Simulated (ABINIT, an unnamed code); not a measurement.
# Excitons of MgH2O2 (C2) on ever denser meshes, part 3 of 3

Aim: follow the lowest exciton of MgH2O2 (C2) as the mesh is refined.

ABINIT 10.8.3 and the unnamed code; LDA and many-body steps on it, plane waves. Known limits of the many-body steps: not at the basis limit; coarse k mesh; bindings not settled in the k mesh.

So far. Step 12 (Empty states on the mesh, 8×8×4 mesh, 29 bands): On this mesh the gap is 4.088 eV.

## Step 13: Denser, shifted k mesh (8×8×4)

This step: Bethe-Salpeter equation on LDA with a scissors shift, plane waves, norm-conserving pseudopotentials.

run.abi

```
acell 3*1.0 Angstrom
rprim 
  2.757685000000 -1.585117000000 -0.000000000000
  2.757685000000 1.585117000000 0.000000000000
  -0.421957000000 0.000000000000 4.872083000000
ntypat 3
znucl 12 1 8
natom 5
typat 1 2 2 3 3
xred 
  0.969525000000 0.030475000000 0.000000000000
  0.192992000000 0.412424000000 0.592471000000
  0.587576000000 0.807008000000 0.407529000000
  0.283862000000 0.341340000000 0.784642000000
  0.658660000000 0.716138000000 0.215358000000
pp_dirpath "pseudos"
pseudos "Mg.upf, H.upf, O.upf"
ecut 38
ngkpt 8 8 4
nshiftk 1
shiftk 0.11 0.21 0.31
kptopt 3
chksymbreak 0
istwfk *1
occopt 1
irdwfk 1
optdriver 99
bs_calctype 1
mbpt_sciss 2.898 eV
bs_loband 7
nband 14
bs_exchange_term 1
bs_coulomb_term 21
bs_coupling 0
bs_algorithm 2
bs_freq_mesh 0 13 0.1 eV
zcut 0.15 eV
ecuteps 3
ecutwfn 19
inclvkb 2
mdf_epsinf 2.66
irdden 1
bs_haydock_niter 300
bs_haydock_tol -0.02 0
indata_prefix "in"
outdata_prefix "out"
tmpdata_prefix "tmp"
```

Run with:

```sh
> OMP_NUM_THREADS=1 mpirun -n 4 abinit run.abi > log
```

Numbers of over 12 decimals in the logs are rounded to 6 here.

Log:

```text
.Version 10.8.3 of ABINIT. v10.8.2 released Aug 2026.

 Symmetries : space group C2 (#  5); Bravais mC (1-face-center monocl.)
[... echo of the input left out ...]
== DATASET  1 ==================================================================
-   mpi_nproc: 4, omp_nthreads: 1 (-1 if OMP is not activated)

--- !DatasetInfo
iteration_state: {dtset: 1, }
dimensions: {natom: 5, nkpt: 256, mband: 14, nsppol: 1, nspinor: 1, nspden: 1, mpw: 1151, }
cutoff_energies: {ecut:  19.0, pawecutdg:  -1.0, }
[...]
0.1000   1.9232   0.0005   1.6813   0.0002   1.8608   0.0004
   0.2000   1.9237   0.0010   1.6814   0.0003   1.8612   0.0008
[...]
0.8000   1.9337   0.0041   1.6848   0.0014   1.8689   0.0031
   0.9000   1.9365   0.0046   1.6858   0.0016   1.8711   0.0035

== END DATASET(S) ==============================================================
================================================================================

 -outvars: echo values of variables after computation  --------
           etotal      0.0000000000E+00
            nband          14
             nkpt         256
          spgroup           5
 [... the other variables as echoed above ...]

 Calculation completed.
```

This step gave:

```
direct gap of the transition levels : 6.986 eV
transitions in the window           : 3072
Coulomb term of one mesh cell       : 0.6929 eV
```

The ε₂ has structure finer than the step of the table below, so its rows give means over 1 eV, whole bins alone (the curve runs from 0 to 13 eV). Peaks (eV: height): BSE 6.1: 3.72, 9.3: 1.76, 10.2: 2.03; no electron-hole interaction 12.5: 2.09; Kohn-Sham, no shift 9.6: 2.09.

Mean over the three Cartesian directions of q; broadening 0.15 eV; transition window only. Limits: finite bands, cutoff and mesh; exciton not shown settled in the k mesh. ε₂ against photon energy; means over each step:

```tsv
photon energy (eV)	BSE	no electron-hole interaction	Kohn-Sham, no shift
1	0.00394	0.00172	0.00521
2	0.00895	0.00367	0.0127
3	0.0172	0.00619	0.0308
4	0.0361	0.00997	0.246
5	0.125	0.0169	0.668
6	1.72	0.0374	0.927
7	1.05	0.293	1.05
8	0.735	0.703	1.28
9	1.27	0.927	1.68
10	1.62	1.08	1.90
11	1.57	1.33	1.74
12	1.28	1.72	1.03
```

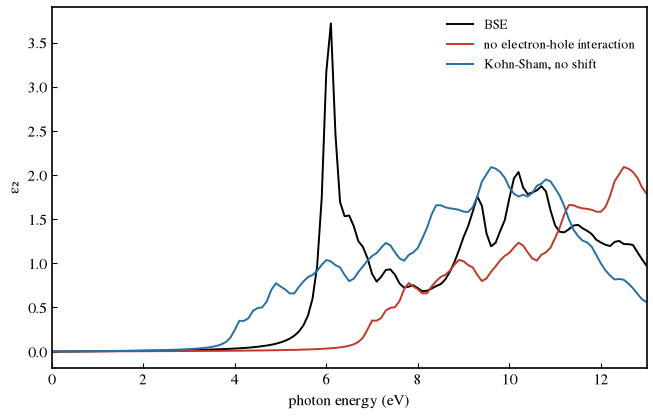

ε₂, plotted against photon energy.

## Step 14: Window without empty bands

Changes to run.abi since step 13:

```diff
@@ -18,6 +18,6 @@
 ecut 38
-ngkpt 8 8 4
+ngkpt 4 4 2
 nshiftk 1
-shiftk 0.11 0.21 0.31
-kptopt 3
+shiftk 0 0 0
+kptopt 1
 chksymbreak 0
@@ -29,17 +29,14 @@
 mbpt_sciss 2.898 eV
-bs_loband 7
-nband 14
+bs_loband 9
+nband 12
 bs_exchange_term 1
-bs_coulomb_term 21
+bs_coulomb_term 11
 bs_coupling 0
-bs_algorithm 2
-bs_freq_mesh 0 13 0.1 eV
+bs_algorithm 1
+bs_freq_mesh 0 10 0.1 eV
 zcut 0.15 eV
-ecuteps 3
+ecuteps 4
 ecutwfn 19
 inclvkb 2
-mdf_epsinf 2.66
-irdden 1
-bs_haydock_niter 300
-bs_haydock_tol -0.02 0
+irdscr 1
 indata_prefix "in"
```

Log:

```text
.Version 10.8.3 of ABINIT. v10.8.2 released Aug 2026.

 Symmetries : space group C2 (#  5); Bravais mC (1-face-center monocl.)
================================================================================
 Values of the parameters that define the memory need of the present run
     intxc =       0    ionmov =       0      iscf =       7    lmnmax =       5
     lnmax =       5     mgfft =      40  mpssoang =       3    mqgrid =    3001
     natom =       5  nloc_mem =       1    nspden =       1   nspinor =       1
    nsppol =       1      nsym =       2    n1xccc =    2501    ntypat =       3
    occopt =       1   xclevel =       1
-    mband =          12        mffmem =           1         mkmem =           4
       mpw =        1148          nfft =       23040          nkpt =          14
================================================================================
  Rough estimation (10% accuracy) of disk space for files :
================================================================================

--------------------------------------------------------------------------------
------------- Echo of variables that govern the present computation ------------
--------------------------------------------------------------------------------
 -outvars: echo values of preprocessed input variables --------
            acell      1.8897261259E+00  1.8897261259E+00  1.8897261259E+00 Bohr

     bs_algorithm           1
     bs_freq_mesh      0.00000000E+00  3.67493222E-01  3.67493222E-03 Hartree
        bs_loband           9
      chksymbreak           0
             ecut      1.90000000E+01 Hartree
          ecuteps      4.00000000E+00 Hartree
          ecutwfn      1.90000000E+01 Hartree
-          fftalg         312
           irdscr           1
[...]
12 -1012 1 -1 1180                            pspcod,pspxc,lmax,lloc,mmax
     nproj     2     1     0
  pspatm : epsatm=    0.35439867
         --- l  ekb(1:nproj) -->
[...]
1   -0.275071
 pspatm: atomic psp has been read  and splines computed

- O Generated using ONCVPSP code by D. R. Hamann
-  8.00000   6.00000  201201                  znucl, zion, pspdat
12 -1012 2 -1 926                             pspcod,pspxc,lmax,lloc,mmax
     nproj     2     2     1
  pspatm : epsatm=    6.27558587
         --- l  ekb(1:nproj) -->
             0    6.026028    0.816167
             1   -4.798959   -1.172522
             2   -1.033686
 pspatm: atomic psp has been read  and splines computed

   5.39889462E+02                                ecore*ucvol(ha*bohr**3)
--------------------------------------------------------------------------------

 ==== K-mesh for the wavefunctions ====
 Number of points in the irreducible wedge :    14
 Reduced coordinates and weights :

     1)     0.00000000E+00  0.00000000E+00  0.00000000E+00       0.03125
     2)     2.50000000E-01  0.00000000E+00  0.00000000E+00       0.12500
     3)     5.00000000E-01  0.00000000E+00  0.00000000E+00       0.06250
[...]
Together with  2 symmetry operations and time-reversal symmetry
 yields    32 points in the full Brillouin Zone.

 ==== Q-mesh for the screening function ====
 Number of points in the irreducible wedge :    14
 Reduced coordinates and weights :

[...]
13)    -2.50000000E-01  2.50000000E-01  5.00000000E-01       0.06250
    14)     5.00000000E-01  5.00000000E-01  5.00000000E-01       0.03125

 Together with  2 symmetry operations and time-reversal symmetry
 yields    32 points in the full Brillouin Zone.

--- !ERROR
message: |
    BSp%nbnds cannot be smaller than homo
    while BSp%nbnds = 12 and Dtset%nelect =    24.00

--- !ERROR
message: |
    BSp%nbnds cannot be smaller than homo
    while BSp%nbnds = 12 and Dtset%nelect =    24.00

--- from the log ---
BSp%nbnds cannot be smaller than homo
    while BSp%nbnds = 12 and Dtset%nelect =    24.00
```

The run stopped with an error.

The program's words: BSp%nbnds cannot be smaller than homo while BSp%nbnds = 12 and Dtset%nelect =    24.00

The fault put into this input: window without empty bands.

## Step 15: The runs together

```tsv
run	mesh	transitions	broadening (eV)	direct gap (eV)	lowest state (eV)	binding (eV)	mesh cell's term (eV)	tallest peak (eV)	height
excitons	4×4×2	320	0.15	6.866	5.424	1.442	1.419	5.40	3.06
triplet (no exchange term)	4×4×2	256	0.15	6.866	5.368	1.498	1.419	-	-
beyond Tamm-Dancoff	4×4×2	256	0.15	6.866	5.420	1.446	1.419	5.40	3.02
model screening	4×4×2	320	0.15	6.866	-	-	1.386	5.50	3.14
denser, shifted k mesh (6×6×4)	6×6×4	1728	0.15	7.007	-	-	0.839	6.00	3.45
denser, shifted k mesh (8×8×4)	8×8×4	3072	0.15	6.986	-	-	0.693	6.10	3.72
```

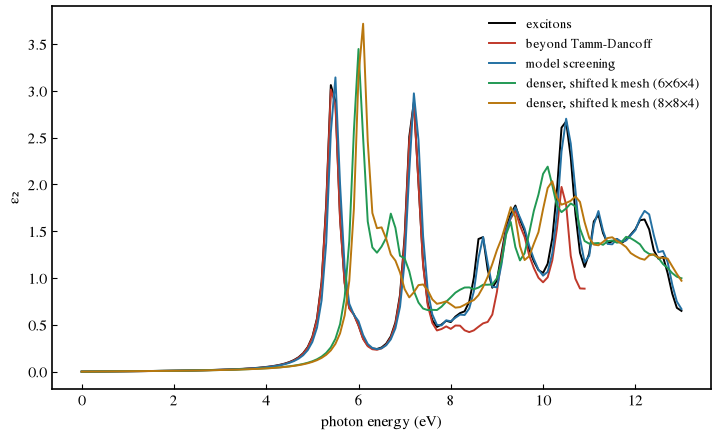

The spectra of the runs.

## Step 16: What came out

```json
{
  "excitons": "lowest state 5.424 eV (not settled in the k mesh)",
  "triplet (no exchange term)": "lowest state 5.368 eV (not settled in the k mesh)",
  "beyond Tamm-Dancoff": "lowest state 5.420 eV (not settled in the k mesh)",
  "model screening": "tallest peak 5.5 eV",
  "denser, shifted k mesh (6×6×4)": "tallest peak 6.0 eV",
  "denser, shifted k mesh (8×8×4)": "tallest peak 6.1 eV"
}
```

In words: On the 4×4×2 mesh the lowest exciton lies at 5.424 eV, 1.442 eV below the direct gap; one cell of the mesh carries a screened Coulomb term of 1.42 eV by a cubic estimate, rough for this lattice, so this binding is not shown settled. Triplet (no exchange term), against «excitons (4×4×2)»: the lowest state moves by −0.056 eV (keys changed: bs_loband, bs_exchange_term and bs_freq_mesh). Triplets are dark. Beyond Tamm-Dancoff, against «excitons (4×4×2)»: the lowest state stays within 0.01 eV (keys changed: bs_loband, bs_coupling and bs_freq_mesh). Model screening, against «excitons (4×4×2)»: the tallest peak goes from 5.40 eV to 5.50 eV (keys changed: bs_coulomb_term, bs_algorithm, irdscr, mdf_epsinf, irdden, bs_haydock_niter and bs_haydock_tol). Denser, shifted k mesh (6×6×4), against «model screening (4×4×2)»: the tallest peak goes from 5.50 eV to 6.00 eV (keys changed: ngkpt, shiftk, kptopt, bs_loband, ecuteps and the band window). Denser, shifted k mesh (8×8×4), against «denser, shifted k mesh (6×6×4)»: the tallest peak goes from 6.00 eV to 6.10 eV (keys changed: ngkpt). For «beyond Tamm-Dancoff» the program prints the energy to 0.01 eV alone, so further digits and smaller shifts mean nothing. A rigid shift treats all transitions alike. In the G0W0 table the openings from the upper filled bands to the empty bands at the same k run from +2.90 to +3.08 eV (median +2.99), where the shift is +2.90 eV, so peaks stand off by such differences. Lines within a few meV of each other can be one level split by numerical noise, or distinct levels. Screening is static and electronic alone, and only transitions inside the band window count. The 4×4×2 mesh is coarse for this cell, which bears on the long-range parts of exchange and screening.

[Paths, hosts, dates, memory and timing lines, banners, echoed tables and standing remarks are left out of the program output.]

[Logs are printed without paths, hosts, clocks, repeated set-up lines and the standing remarks that a program may print on its own settings, such as how far it seeks lower states.]

[Runs of the session that timed out or met a known fault of the program may be left out.]

[Hosts, paths, dates, database ids (printed as entryN), source tags and the programs' standing remarks are cut or masked in the printed files.]

[G0W0 gaps are taken among the corrected bands and points alone; a level outside them can change the order at an edge.]

[Where the unnamed code stands beside ABINIT at settings called matched, ABINIT's density can come from a denser mesh and the files from another edition; pairs whose starting gaps differed by over 0.03 eV were left out, so agreement reads better than it is.]
